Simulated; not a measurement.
# Charge state −1 of Li_i (7-fold void) in Li3VO4 (Pmn2_1)

Aim: the structure, spin and electronic states of Li_i (7-fold void) in Li3VO4 (Pmn2_1) with charge −1. The model is a cell of 64 host atoms with 1 Li put in.

Main program and level: unnamed code; plane-wave PAW DFT, PBEsol; relaxation and single points of a defect supercell at fixed charge in a uniform background.

### Step 1. Set-up

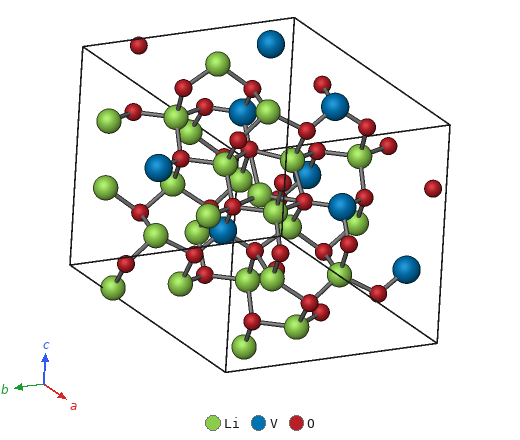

The starting structure, seen from a free direction (lithium green, vanadium blue, oxygen red). Bonds to atoms that aren't drawn are left out. Some periodic images of atoms are drawn too.

The cell holds 65 atoms: 25 Li, 8 V and 32 O. Cell: a = 9.648 Å, b = 9.648 Å, c = 9.648 Å, α = 98.7°, β = 111.7°, γ = 118.7°. It derives from Li3VO4 (space group Pmn2_1). Nearest the centre at fractional (0.656, 0.388, 0.268): Li65 at 0.00 Å, O37 at 2.05 Å, Li4 at 2.06 Å, Li15 at 2.06 Å, O47 at 2.07 Å, O51 at 2.07 Å, Li23 at 2.08 Å, V28 at 2.27 Å. The cell carries charge −1.

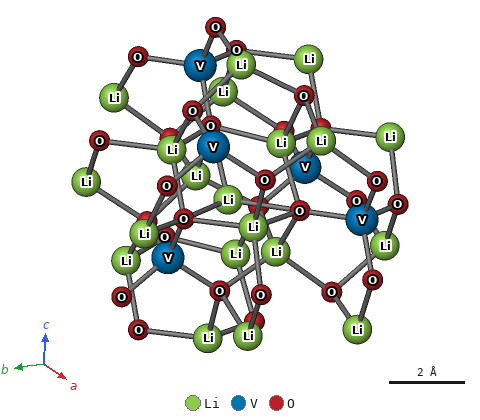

The atoms within 5 Å of the centre.

Known beforehand: the electronic dielectric constant, (3.25, 3.13, 3.33), and the static one, (6.65, 6.29, 7.70), from a response run on this crystal (DFPT, PBEsol) at that run's own cell.

The cell's shortest repeat is 9.6 Å.

The total moment is held at 2 μB.

### Step 2. Geometry, PBEsol

Random displacements of about 0.05 Å break the site symmetry at the start, so that the relaxation can reach a distorted minimum if there is one. Forces are taken at one point at (¼, ¼, ¼). The cell holds 1 electron more than the neutral one, with a uniform background that keeps it neutral on the whole. The moment is locked at 2 μB to get this spin state; other moments, where tried, are runs of their own.

qm1_M2.relax/input.yaml

```yaml
crystal:
  lattice:
    - [-6.28601216, 5.41796067, 4.92165736]
    - [6.28601216, -5.41796067, 4.92165736]
    - [6.28601216, 5.41796067, -4.92165736]
  atoms:
    - { symbol: Li, position: [0.33914451, 0.12883353, 0.45779915] }
    - { symbol: Li, position: [0.33914451, 0.62883353, 0.95779915] }
    - { symbol: Li, position: [0.83914451, 0.12883353, 0.95779915] }
    - { symbol: Li, position: [0.83914451, 0.62883353, 0.45779915] }
    - { symbol: Li, position: [0.42103438, 0.38134536, 0.29220085] }
    - { symbol: Li, position: [0.42103438, 0.88134536, 0.79220085] }
    - { symbol: Li, position: [0.92103438, 0.38134536, 0.79220085] }
    - { symbol: Li, position: [0.92103438, 0.88134536, 0.29220085] }
    - { symbol: Li, position: [0.42103438, 0.12883353, 0.03968902] }
    - { symbol: Li, position: [0.42103438, 0.62883353, 0.53968902] }
    - { symbol: Li, position: [0.92103438, 0.12883353, 0.53968902] }
    - { symbol: Li, position: [0.92103438, 0.62883353, 0.03968902] }
    - { symbol: Li, position: [0.33914451, 0.38134536, 0.71031098] }
    - { symbol: Li, position: [0.33914451, 0.88134536, 0.21031098] }
    - { symbol: Li, position: [0.83914451, 0.38134536, 0.21031098] }
    - { symbol: Li, position: [0.83914451, 0.88134536, 0.71031098] }
    - { symbol: Li, position: [0.08861835, 0.25533765, 0.33328069] }
    - { symbol: Li, position: [0.08861835, 0.75533765, 0.83328069] }
    - { symbol: Li, position: [0.58861835, 0.25533765, 0.83328069] }
    - { symbol: Li, position: [0.58861835, 0.75533765, 0.33328069] }
    - { symbol: Li, position: [0.17205696, 0.25533765, 0.91671931] }
    - { symbol: Li, position: [0.17205696, 0.75533765, 0.41671931] }
    - { symbol: Li, position: [0.67205696, 0.25533765, 0.41671931] }
    - { symbol: Li, position: [0.67205696, 0.75533765, 0.91671931] }
    - { symbol: V, position: [0.08546854, 0.00052658, 0.08494196] }
    - { symbol: V, position: [0.08546854, 0.50052658, 0.58494196] }
    - { symbol: V, position: [0.58546854, 0.00052658, 0.58494196] }
    - { symbol: V, position: [0.58546854, 0.50052658, 0.08494196] }
    - { symbol: V, position: [0.16558462, 0.00052658, 0.66505804] }
    - { symbol: V, position: [0.16558462, 0.50052658, 0.16505804] }
    - { symbol: V, position: [0.66558462, 0.00052658, 0.16505804] }
    - { symbol: V, position: [0.66558462, 0.50052658, 0.66505804] }
    - { symbol: O, position: [0.21519257, 0.1676592, 0.27234663] }
    - { symbol: O, position: [0.21519257, 0.6676592, 0.77234663] }
    - { symbol: O, position: [0.71519257, 0.1676592, 0.77234663] }
    - { symbol: O, position: [0.71519257, 0.6676592, 0.27234663] }
    - { symbol: O, position: [0.41314872, 0.32682811, 0.08632061] }
    - { symbol: O, position: [0.41314872, 0.82682811, 0.58632061] }
    - { symbol: O, position: [0.91314872, 0.32682811, 0.58632061] }
    - { symbol: O, position: [0.91314872, 0.82682811, 0.08632061] }
    - { symbol: O, position: [0.21519257, 0.44284594, 0.54753337] }
    - { symbol: O, position: [0.21519257, 0.94284594, 0.04753337] }
    - { symbol: O, position: [0.71519257, 0.44284594, 0.04753337] }
    - { symbol: O, position: [0.71519257, 0.94284594, 0.54753337] }
    - { symbol: O, position: [0.14531257, 0.44284594, 0.97765337] }
    - { symbol: O, position: [0.14531257, 0.94284594, 0.47765337] }
    - { symbol: O, position: [0.64531257, 0.44284594, 0.47765337] }
    - { symbol: O, position: [0.64531257, 0.94284594, 0.97765337] }
    - { symbol: O, position: [0.14531257, 0.1676592, 0.70246663] }
    - { symbol: O, position: [0.14531257, 0.6676592, 0.20246663] }
    - { symbol: O, position: [0.64531257, 0.1676592, 0.20246663] }
    - { symbol: O, position: [0.64531257, 0.6676592, 0.70246663] }
    - { symbol: O, position: [0.37002561, 0.05452162, 0.81550399] }
    - { symbol: O, position: [0.37002561, 0.55452162, 0.31550399] }
    - { symbol: O, position: [0.87002561, 0.05452162, 0.31550399] }
    - { symbol: O, position: [0.87002561, 0.55452162, 0.81550399] }
    - { symbol: O, position: [0.48901763, 0.05452162, 0.43449601] }
    - { symbol: O, position: [0.48901763, 0.55452162, 0.93449601] }
    - { symbol: O, position: [0.98901763, 0.05452162, 0.93449601] }
    - { symbol: O, position: [0.98901763, 0.55452162, 0.43449601] }
    - { symbol: O, position: [0.49050749, 0.32682811, 0.66367939] }
    - { symbol: O, position: [0.49050749, 0.82682811, 0.16367939] }
    - { symbol: O, position: [0.99050749, 0.32682811, 0.16367939] }
    - { symbol: O, position: [0.99050749, 0.82682811, 0.66367939] }
    - { symbol: Li, position: [0.655866, 0.388351, 0.267515] }
  host:
    repeats: [1, 1, 1]
    atoms:
      - { symbol: Li, position: [0.33914451, 0.12883353, 0.45779915] }
      - { symbol: Li, position: [0.33914451, 0.62883353, 0.95779915] }
      # ... 62 more atoms of the perfect host
total_charge: -1
basis:
  ecutwfc: 420
  xc_grid: 2
hamiltonian:
  xc: pbesol
kpoints:
  mp_grid: { grid: [1, 1, 1], shift: [0.25, 0.25, 0.25] }
magnetization:
  spin_polarized: true
  initial_magnetization: 2
  spin_locking: { lock_magnetization: hard }
scf:
  occupations: { method: fixed }
  max_iter: 80
output:
  forces: true
  charged_corrections:
    epsilon: [3.25, 3.13, 3.33]
    static_epsilon: [6.65, 6.29, 7.7]
    defect_position: [0.655866, 0.388351, 0.267515]
relax:
  f_tol: 0.02
  max_steps: 80
  random_displacement: { amplitude: 0.05, seed: 7272 }
checkpoint:
  write: "../qm1_M2.relax.run"
  compress: false
  write_wavefunctions: true
  write_every: 100000
```

Started as:

```console
dft run input.yaml --threads 4 --pin off --max-ram 7536MiB --backend cpu --events-out ev --progress --plain --runs-dir out
```

Numbers of over 12 decimals in the logs are rounded to 6 here.

The log of the run:

```text
[... repeated set-up lines and file paths are left out, and long positions are rounded to six places ...]
Engine: dft, aarch64-unknown-linux-gnu
Pseudopotentials: kind: paw
Pseudopotential: Li, paw, valence charge 3, recommended cutoff 420 eV (normal), Li.paw
Pseudopotential: V, paw, valence charge 13, recommended cutoff 420 eV (normal), V.paw
Pseudopotential: O, paw, valence charge 6, recommended cutoff 420 eV (normal), O.paw
Functional definition: PBEsol
  exchange = pbesol_x
  correlation = pbesol_c
Crystal: 65 atoms, lattice volume = 670.475 Å³
Basis set: ecut = 420 eV, 13091 PW (Γ), exchange–correlation on 144×144×144 points (8 copies of the dense FFT grid, shifted against one another)
Bands: 252, of which v1, the nominal top of the filled ones, is band 186 counted from 1 (185 counted from 0)
Symmetry: 1 space group operations
k-points: 1
Non-local potential: Li, projectors of the file, l = 0: 3, l = 1: 2, l = 2: 1
Non-local potential: V, projectors of the file, l = 0: 3, l = 1: 2, l = 2: 3, l = 3: 1
Non-local potential: O, projectors of the file, l = 0: 2, l = 1: 2, l = 2: 1
PAW form: soft (Blöchl's): semilocal exchange-correlation on the pseudo side does not see the compensation charge
PAW frozen core: V, regenerated for the run's functional, and the local potential with it (the file was generated under x = pbe(κ = 0.804, μ = 0.219515), c = pbe(β = 0.066725))
PAW frozen core: O, regenerated for the run's functional, and the local potential with it (the file was generated under x = pbe(κ = 0.804, μ = 0.219515), c = pbe(β = 0.066725))
PAW one-centre angular grid: Li, 110 points (default); XC on 64 Gauss nodes
PAW one-centre angular grid: V, 590 points (default); XC on 64 Gauss nodes
PAW one-centre angular grid: O, 110 points (default); XC on 64 Gauss nodes
Initial density: superposition of atomic densities (chi_scale 0.1, normalization cell, long waves kept (reshape's long-wave potential 0.16 eV rms))
Starting moments: Σ|m| = 2 μB on 65 of 65 sites
Initial wavefunctions: pseudopotential atomic-orbital guess
Functional: x = pbesol(κ = 0.804, μ = 0.123457), c = pbesol(β = 0.046)
SCF iter   1: F=—  HF=-46176.545943 eV  |F-HF|=—  |Δ(HF+E_count)|=         —  Δρ=6.00e-2 (↑6.00e-2 ↓4.17e-2)  dr2=9.05e1  dr2_m=1.93e0  M=2.000 μB ∫|m|=2.096 μB  β_m=0.30  ethr=3.10e-3  ⟨swp⟩=4.0  Hψ=1408  notcnv=0  defer=102
preconditioner: auto → Resta (q_TF=auto, 2.473 Å⁻¹)  ε∞=4.9  [insulator: Δε(μ)=0.511 eV  Ē_g=11.650 eV  n_scr=170 (ndim 8)  ℏωp=23.0 eV  f_vac=0.000  ε∞_Penn≈4.9]
spin=Collinear: Resta preconditioning applied to the charge; magnetization (m = ρ↑ − ρ↓) channel mixes plain (no charge-response kernel on spin).
SCF iter   2: F=—  HF=-46169.733283 eV  |F-HF|=—  |Δ(HF+E_count)|=    6.81e0  Δρ=3.99e-2 (↑3.99e-2 ↓2.70e-2)  dr2=3.20e1  dr2_m=1.42e0  M=2.000 μB ∫|m|=2.085 μB  β_m=0.28  ethr=3.10e-3  ⟨swp⟩=2.5  Hψ=898  notcnv=0  defer=127
SCF iter   3: F=—  HF=-46167.281269 eV  |F-HF|=—  |Δ(HF+E_count)|=    2.45e0  Δρ=3.42e-2 (↑3.42e-2 ↓1.79e-2)  dr2=2.07e1  dr2_m=1.23e0  M=2.000 μB ∫|m|=2.131 μB  β_m=0.34  ethr=3.10e-3  ⟨swp⟩=2.0  Hψ=808  notcnv=0  defer=114
SCF iter   4: F=—  HF=-46167.293556 eV  |F-HF|=—  |Δ(HF+E_count)|=   1.23e-2  Δρ=3.60e-2 (↑3.60e-2 ↓1.57e-2)  dr2=2.34e1  dr2_m=1.32e0  M=2.000 μB ∫|m|=2.131 μB  β_m=0.29  ethr=3.10e-3  ⟨swp⟩=3.0  Hψ=1279  notcnv=0  defer=112
SCF iter   5: F=—  HF=-46166.646681 eV  |F-HF|=—  |Δ(HF+E_count)|=   6.47e-1  Δρ=2.96e-2 (↑2.96e-2 ↓9.71e-3)  dr2=1.36e1  dr2_m=9.64e-1  M=2.000 μB ∫|m|=2.227 μB  β_m=0.26  ethr=3.10e-3  ⟨swp⟩=2.0  Hψ=841  notcnv=0  defer=120
SCF iter   6: F=—  HF=-46166.275177 eV  |F-HF|=—  |Δ(HF+E_count)|=   3.72e-1  Δρ=2.47e-2 (↑2.47e-2 ↓6.91e-3)  dr2=9.31e0  dr2_m=6.83e-1  M=2.000 μB ∫|m|=2.274 μB  β_m=0.25  ethr=3.10e-3  ⟨swp⟩=2.0  Hψ=578  notcnv=0  defer=113
SCF iter   7: F=—  HF=-46166.044175 eV  |F-HF|=—  |Δ(HF+E_count)|=   2.31e-1  Δρ=3.44e-2 (↑3.44e-2 ↓4.38e-3)  dr2=1.60e1  dr2_m=1.83e0  M=2.000 μB ∫|m|=2.442 μB  β_m=0.62  ethr=2.50e-3  ⟨swp⟩=1.5  Hψ=412  notcnv=0  defer=112
SCF iter   8: F=—  HF=-46166.449530 eV  |F-HF|=—  |Δ(HF+E_count)|=   4.05e-1  Δρ=3.86e-2 (↑3.86e-2 ↓7.56e-3)  dr2=2.28e1  dr2_m=1.85e0  M=2.000 μB ∫|m|=2.476 μB  β_m=0.43  ethr=2.50e-3  ⟨swp⟩=2.0  Hψ=556  notcnv=0  defer=112
SCF iter   9: F=—  HF=-46166.253565 eV  |F-HF|=—  |Δ(HF+E_count)|=   1.96e-1  Δρ=2.62e-2 (↑2.62e-2 ↓3.97e-3)  dr2=9.30e0  dr2_m=9.76e-1  M=2.000 μB ∫|m|=2.435 μB  β_m=0.35  ethr=2.50e-3  ⟨swp⟩=2.5  Hψ=807  notcnv=0  defer=112
SCF iter  10: F=—  HF=-46166.147452 eV  |F-HF|=—  |Δ(HF+E_count)|=   1.06e-1  Δρ=3.32e-2 (↑3.32e-2 ↓3.64e-3)  dr2=1.50e1  dr2_m=1.60e0  M=2.000 μB ∫|m|=2.474 μB  β_m=0.26  ethr=2.50e-3  ⟨swp⟩=2.0  Hψ=422  notcnv=0  defer=108
SCF iter  11: F=—  HF=-46166.065330 eV  |F-HF|=—  |Δ(HF+E_count)|=   8.21e-2  Δρ=3.28e-2 (↑3.28e-2 ↓1.95e-3)  dr2=1.48e1  dr2_m=1.58e0  M=2.000 μB ∫|m|=2.501 μB  β_m=0.18  ethr=2.50e-3  ⟨swp⟩=1.0  Hψ=397  notcnv=0  defer=123
SCF iter  12: F=—  HF=-46165.982995 eV  |F-HF|=—  |Δ(HF+E_count)|=   8.23e-2  Δρ=2.31e-2 (↑2.31e-2 ↓1.95e-3)  dr2=7.30e0  dr2_m=7.62e-1  M=2.000 μB ∫|m|=2.393 μB  β_m=0.14  ethr=2.50e-3  ⟨swp⟩=1.0  Hψ=520  notcnv=0  defer=116
[...]
relax step   2: F+E_penalty+E_count = -46167.94001681 eV  Δ(F+E_penalty+E_count) = -2.090e0 eV  max|allowed force component| = 1.718e0 eV/Å  Δτ_max = 0.1290 Å  (40 SCF iters, dr2 threshold 1.00e-4 eV, accepted)
relax step   3: F+E_penalty+E_count = -46168.59000348 eV  Δ(F+E_penalty+E_count) = -6.500e-1 eV  max|allowed force component| = 5.377e-1 eV/Å  Δτ_max = 0.2000 Å  (42 SCF iters, dr2 threshold 1.00e-4 eV, accepted)
relax step   4: F+E_penalty+E_count = -46168.64862026 eV  Δ(F+E_penalty+E_count) = -5.862e-2 eV  max|allowed force component| = 2.593e-1 eV/Å  Δτ_max = 0.1538 Å  (31 SCF iters, dr2 threshold 2.83e-5 eV, accepted)
relax step   5: F+E_penalty+E_count = -46168.67499747 eV  Δ(F+E_penalty+E_count) = -2.638e-2 eV  max|allowed force component| = 1.015e-1 eV/Å  Δτ_max = 0.0926 Å  (29 SCF iters, dr2 threshold 6.58e-6 eV, accepted)
relax step   6: F+E_penalty+E_count = -46168.67758851 eV  Δ(F+E_penalty+E_count) = -2.591e-3 eV  max|allowed force component| = 4.957e-2 eV/Å  Δτ_max = 0.0232 Å  (28 SCF iters, dr2 threshold 1.58e-6 eV, accepted)
[...]
relax step   7: F+E_penalty+E_count = -46168.67816491 eV  Δ(F+E_penalty+E_count) = -5.764e-4 eV  max|allowed force component| = 1.090e-2 eV/Å  Δτ_max = 0.0114 Å  (31 SCF iters, accepted)
NSCF: frozen V_eff on 1 k-points
the band table was solved once a step of the walk had ended and its energy, with any forces and stress, was formed, with the checks that follow a solve (2140 applications of the Hamiltonian). They found nothing against the state; [...]
SCF converged after 31 iterations
Stability checked in part: among states of this total moment the steps that led to this state did not find it unstable. No probe was made; neither looks for a lower state of another moment (fixed_total_moment; see scf.lower_state_search)
Magnetization: 2.0000 μB (187.0000 up, 185.0000 down)
Absolute magnetization: 2.2424 μB (∫|ρ↑−ρ↓|, with the PAW one-centre terms)
Spin contamination: 0.0087 ħ² per cell (⟨S²⟩ above its minimum at these occupations)
Per-site moments (μB) at R_I (Å): [(0.000779905, 0.791037), (0.000459552, 0.799364), (0.000464983, 0.790530), [... 62 left out ...]
Free energy (F): -46168.678165 eV
Harris-Foulkes:  -46168.678165 eV  (|F-HF|=5.78e-9)
Internal energy: -46168.678165 eV  (E = F + TS)
E sigma→0 (E₀):  -46168.678165 eV
Fermi energy:    7.247912 (↑ 7.247912, ↓ 3.214616) eV
--- Per-component energies (eV) ---
  E_band       = -4917.209512
  E_kinetic    = 8871.494654
  E_local      = -28845.973328  (includes V_loc(G=0)·N_el)
  E_nonlocal   = 338.177221
  E_hartree    = 11193.366368
  E_xc         = -3652.936741
  E_vxc        = -4680.850422  (∫ρ·V_xc dr)
  E_paw        = -14040.974795  (= ΣΔE_a)
  E_vpaw       = -2986.868632  (= ΣTr[D̂ρ^β])
  E_aug_tail   = 0.081448  (compensation charges beyond the density's cutoff)
  E_ewald      = -20034.239639
  E_core_change = 2.326646  (= ΣΔE_core)
  E_smearing   = -0.000000  (= −TS)
  E_closure    = 0.000000  (closes the sum)
  E_deformation_potential = -15.263239  (in the stress; not in F)
  Σ components = -46168.678165   (vs F -46168.678165, Δ=0.00e0)
--- Forces (eV/Å), atoms counted from 1 ---
  atom   1  Li    -0.00016168    -0.00085898     0.00194759
  atom   2  Li    -0.00038554     0.00123184     0.00116399
  [... 1 atom left out ...]
  atom   4  Li    -0.00046402    -0.00296433    -0.00506852
  atom   5  Li    -0.00167942     0.00175937     0.00210951
  [... 3 atoms left out ...]
  atom   9  Li     0.00331272     0.00142549    -0.00092390
  [... 5 atoms left out ...]
  atom  15  Li     0.00227891     0.00141943    -0.00471240
  [... 7 atoms left out ...]
  atom  23  Li    -0.00019974    -0.00275671     0.00328383
  [... 4 atoms left out ...]
  atom  28  V     -0.00746406    -0.00729531    -0.00623526
  [... 8 atoms left out ...]
  atom  37  O     -0.00018218     0.00480850     0.00340588
  [... 9 atoms left out ...]
  atom  47  O      0.00167102     0.00108352     0.00019734
  [... 3 atoms left out ...]
  atom  51  O      0.00018738    -0.00385286     0.00238789
  [... 13 atoms left out ...]
  atom  65  Li     0.00051297     0.00601366    -0.00914121
  max |Σ_I F_I| component: 1.96e-5 eV/Å
--- Charged-cell corrections in eV (Makov–Payne, q = -1.000 e, ε = [6.650, 6.290, 7.700]) ---
  F (periodic)     = -46168.678165  (uncorrected; the corrections below are reported, never added to it)
  E_corr1          = +0.345639  (monopole, q²α_M/2ε̄L, of the cell on which ε is isotropic)
  F Makov-Payne    = -46168.332526  (F + E_corr1; no measured alignment; for a localised charge, not one spread in a band: unchecked)
  no potential alignment in this run, which stands beside a crystal: run the host's input off dft write-host-input, and read the two finished runs by dft place-levels (neither reads a slab, a wire or a sheet, whose cell leaves a vacuum)
--- Band table (eV) ---
  k-point 0 ↑: bands = ["-59.5753", "-59.5668", "-59.5635", "-59.5570", [... 244 left out ...] "13.9594", "13.9681", "14.0214", "14.0709"]
  k-point 0 ↓: bands = ["-59.4322", "-59.4178", "-59.4170", "-59.4080", [... 244 left out ...] "13.9840", "13.9890", "14.0494", "14.0924"]
--- Relaxed structure (7 steps of the walk, 7 accepted, 0 SCFs on fresh bases) ---
  F+E_penalty+E_count = -46168.67816491 eV   max|allowed force component| = 1.090e-2 eV/Å
  atoms:
    - { symbol: Li, position: [0.334649, 0.124241, 0.457456] }
    - { symbol: Li, position: [0.339806, 0.634252, 0.954159] }
    [... 1 atom left out ...]
    - { symbol: Li, position: [0.859048, 0.660037, 0.471290] }
    - { symbol: Li, position: [0.413288, 0.380186, 0.294489] }
    [... 3 atoms left out ...]
    - { symbol: Li, position: [0.413516, 0.119405, 0.033479] }
    [... 5 atoms left out ...]
    - { symbol: Li, position: [0.858558, 0.387955, 0.198804] }
    [... 7 atoms left out ...]
    - { symbol: Li, position: [0.674528, 0.236581, 0.438382] }
    [... 4 atoms left out ...]
    - { symbol: V, position: [0.589714, 0.510028, 0.080725] }
    [... 8 atoms left out ...]
    - { symbol: O, position: [0.432861, 0.331467, 0.102014] }
    [... 9 atoms left out ...]
    - { symbol: O, position: [0.648901, 0.437418, 0.468723] }
    [... 3 atoms left out ...]
    - { symbol: O, position: [0.648928, 0.180494, 0.212090] }
    [... 13 atoms left out ...]
    - { symbol: Li, position: [0.666176, 0.383271, 0.283170] }
```

The job ended after 6 min (4 threads of Arm Neoverse V1, shared host; peak memory 2.2 GiB; 24 min of CPU time).

Step by step:

```tsv
step	energy less that of the first step (eV)	largest force component (eV/Å)
1	0.0000	3.5242
2	-2.0896	1.7178
3	-2.7396	0.5377
4	-2.7982	0.2593
5	-2.8246	0.1015
6	-2.8272	0.0496
7	-2.8277	0.0109
```

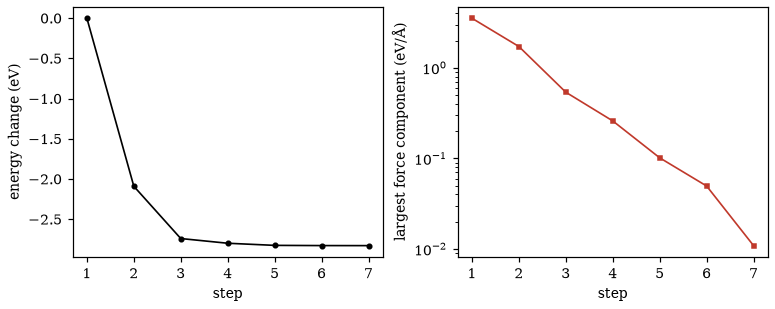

Energy and largest force along the relaxation.

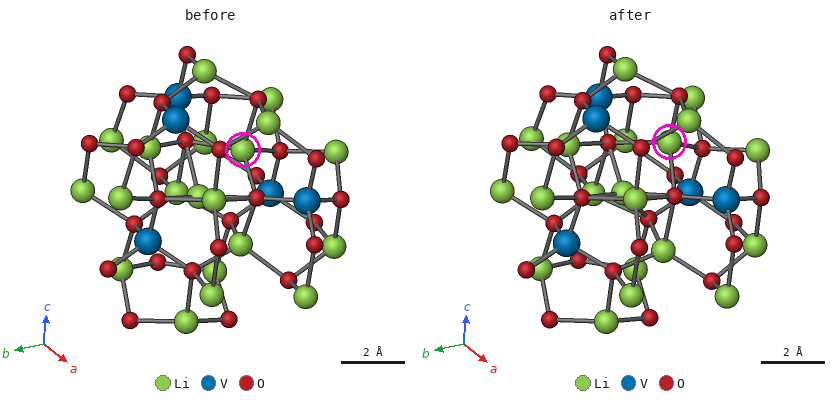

Before and after: the atoms that start within 5 Å of the centre. Li23, which moves most, is ringed if it is among them.

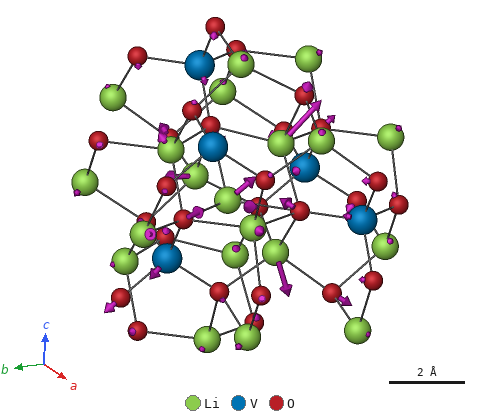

Displacements in the relaxation from the typed sites near the centre, exaggerated, the mean shift taken out; the longest in the cell stands for 0.30 Å.

The atoms that moved most (Å, from the sites as typed, ahead of the random displacement, the mean shift of all atoms taken out):

```tsv
atom	dx	dy	dz	length
Li23	0.000	0.228	-0.188	0.295
Li15	-0.156	0.002	0.183	0.240
Li4	0.153	0.007	0.184	0.239
Li65	-0.001	0.163	-0.053	0.172
O37	0.001	0.162	0.041	0.167
O60	-0.001	-0.129	-0.100	0.163
O47	-0.116	-0.004	0.033	0.121
O51	0.116	-0.003	0.032	0.120
```

The largest force component ends at 0.0109 eV/Å, within the tolerance of 0.02 eV/Å. The energy fell by 2.83 eV, counted from the randomly displaced start.

Neighbours of Li65 at the end:

```tsv
atom	distance (Å)
O51	1.877
O47	1.878
O37	2.030
O60	2.196
Li23	2.217
Li15	2.271
Li4	2.272
Li9	2.467
Li5	2.469
V28	2.525
```

(Part 1 of 2 ends here.)

[Logs are printed without paths, hosts, clocks, repeated set-up lines and the standing remarks that a program may print on its own settings, such as how far it seeks lower states.]

[Hosts, paths, dates, database ids (printed as entryN), source tags and the programs' standing remarks are cut or masked in the printed files.]

[A defect's name tells the site on which it was built; relaxed atoms can leave that site.]

[For some hosts the program warned that the k-mesh of the response run may be too coarse for force constants and the static dielectric constant; such warnings are not shown here.]
